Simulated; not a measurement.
**Si (P6/mmm): band structure**

Does Si (P6/mmm) have a gap, and where are its band edges? The task is a band structure, for Si (P6/mmm).

Computed with an electronic-structure code through its Python package. Level of theory: DFT PBE, plane waves, PAW.

**1. Starting point**

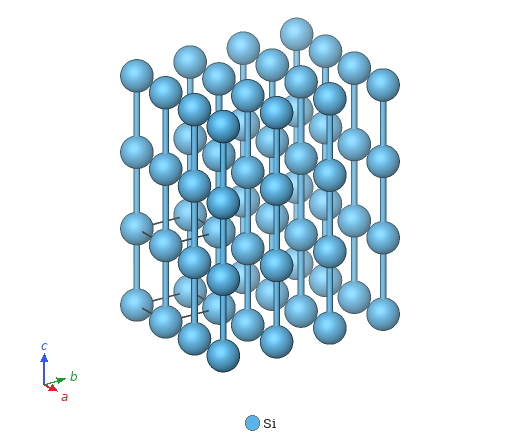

The structure that the script starts from, seen slightly off an axis (silicon blue). 3×3×3 cells are drawn. Atoms on cell faces are repeated.

No structure file is read: the coordinates are typed or built in the script.

**2. Script**

si_bands.py

```python
"""Bands of Si along a path through the zone."""

import warnings

import dft as az
import numpy as np

warnings.simplefilter("ignore", az.DeckWarning)

vectors = np.array([
    [2.527, 0.0, 0.0],
    [-1.2635, 2.188446, 0.0],
    [0.0, 0.0, 2.373],
])
system = az.Lattice.of(vectors).atom("Si", (0.0, 0.0, 0.0))

# the path, as fractions of this cell reciprocal vectors
path = [
    ("G", (0.0, 0.0, 0.0)),
    ("M", (0.5, 0.0, 0.0)),
    ("K", (0.33333, 0.33333, 0.0)),
    ("G", (0.0, 0.0, 0.0)),
    ("A", (0.0, 0.0, 0.5)),
]
model = (
    system.calculation()
    .functional("PBE")
    .basis(630, density_ratio=6)
    .accuracy("low")
    .kpoints(10)
    .occupations(az.OccupationsMethod.GAUSSIAN, width=0.3)
    .eigensolver("davidson", full_accuracy=True)
    .scf(tolerance=1e-07, extra_bands=2)
    .band_structure([point for _, point in path], intervals=6)
)
def show(event):
    row = event["data"]
    if event["event"] == "scf_iter" and row.get("free_energy_ev") is not None:
        print(f"  iteration {row['iter']:3d}  F = {row['free_energy_ev']:.6f} eV  residual {row['dr2_ev']:.2e}")


done = model.session().plan().execute(on_event=show)
rep = done.report

print("%-22s %14.5f eV" % ("F = E - TS", rep["free_energy_ev"]))
print("%-22s %14.5f eV" % ("E", rep["internal_energy_ev"]))
print("%-22s %14.5f eV" % ("Harris-Foulkes", rep["harris_foulkes_ev"]))
print("%-22s %14.5f eV" % ("Fermi level", rep["fermi_energy_ev"]))

bands = done.band_structure()
fermi = bands.fermi_energy_ev
for spin, channel in enumerate(bands.channels):
    print("channel", spin, "- levels within 8 eV of the Fermi level")
    for i, (label, _) in enumerate(path):
        levels = channel.eigenvalues_ev[i * 6] - fermi
        print(f"  {label:3s}", " ".join(f"{e:7.3f}" for e in levels if abs(e) < 8))
```

**3. The calls as engine input**

The engine receives this input:

```yaml
crystal:
  lattice:
    - [2.527, 0.0, 0.0]
    - [-1.2635, 2.188446, 0.0]
    - [0.0, 0.0, 2.373]
  atoms:
    - { symbol: Si, position: [0.0, 0.0, 0.0] }
accuracy: low
basis:
  ecutwfc: 630.0
  ecutrho_ratio: 6
kpoints:
  mp_grid:
    grid: [10, 10, 10]
  band_path:
    path:
      - [0.0, 0.0, 0.0]
      - [0.5, 0.0, 0.0]
      - [0.33333, 0.33333, 0.0]
      - [0.0, 0.0, 0.0]
      - [0.0, 0.0, 0.5]
    npoints: 6
hamiltonian:
  xc: pbe
scf:
  n_extra_bands: 2
  convergence:
    dr2_threshold: 1.0e-07
  occupations:
    method: gaussian
    width: 0.3
  eigensolver:
    kind: davidson
    full_accuracy: true
```

**4. Launch**

Command:

```
python si_bands.py
```

The program printed:

```text
  iteration   4  F = -635.398422 eV  residual 3.79e-09
  iteration   5  F = -635.398422 eV  residual 7.52e-12
  iteration   6  F = -635.398422 eV  residual 6.73e-14
F = E - TS                 -635.39842 eV
E                          -635.38387 eV
Harris-Foulkes             -635.39842 eV
Fermi level                  11.83756 eV
channel 0 - levels within 8 eV of the Fermi level
  G     7.582
  M    -7.972  -7.571   5.658   6.568
  K    -5.715  -5.185  -5.185
  G     7.582
  A
```

Run time: 1.5 s. Hardware: 1 thread, shared host.

Lines on the test bed's own set-up are left out of the output.

**5. The run's own record**

From the engine's report, whether the script printed it or not:

```
                                                                  item       value
                                                     SCF cycles in all           6
                                                       k-points solved          84
                                                           plane waves         465
                                                                 bands           4
                                                     valence electrons           4
                                                      free energy (eV)  -635.39842
                                                      Fermi level (eV)      11.838
lowest empty less highest filled level on the mesh, by band count (eV)     -11.717
```

**6. The bands that the run computed**

The run's results hold a band table, bands.tsv.

From bands.tsv, the levels nearest the Fermi level at the path's corners, in eV from the Fermi level:

```tsv
point	band 1	band 2	band 3	band 4
Γ	-15.19	7.58	8.87	11.58
M	-7.97	-7.57	5.66	6.57
K	-5.71	-5.18	-5.18	15.76
Γ	-15.19	7.58	8.87	11.58
A	-9.68	-8.03	15.69	15.69
```

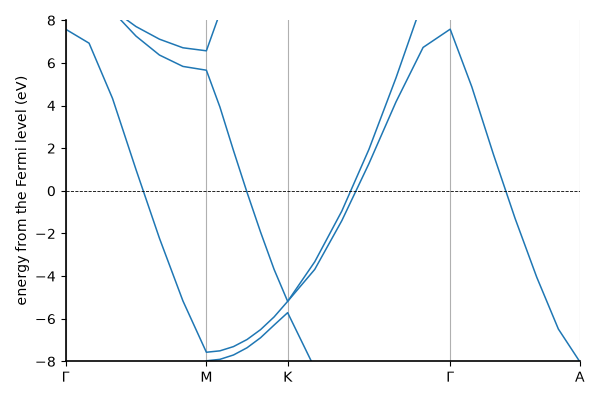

Bands along the path.

**7. Results**

```
         quantity                  value
      free energy           -635.3984 eV
bands on the path  cross the Fermi level
```

What this shows: Bands cross the Fermi level along the path, so it is a metal at this level. Caveats:
- The computed bands are complete only to about 0.9 eV above the Fermi level.
- For a metal this k-point mesh is coarse: on a finer one energies can move by several to tens of meV an atom and pressures by half a GPa or more, differences at one mesh by less.
- An absolute Fermi energy rests on an arbitrary zero of the periodic potential and has no direct meaning.
- The free energy holds a sizeable smearing term, which stands for no physical temperature.
- This isn't the structure that Si takes at ambient conditions.
- Levels are Kohn-Sham eigenvalues on this mesh.
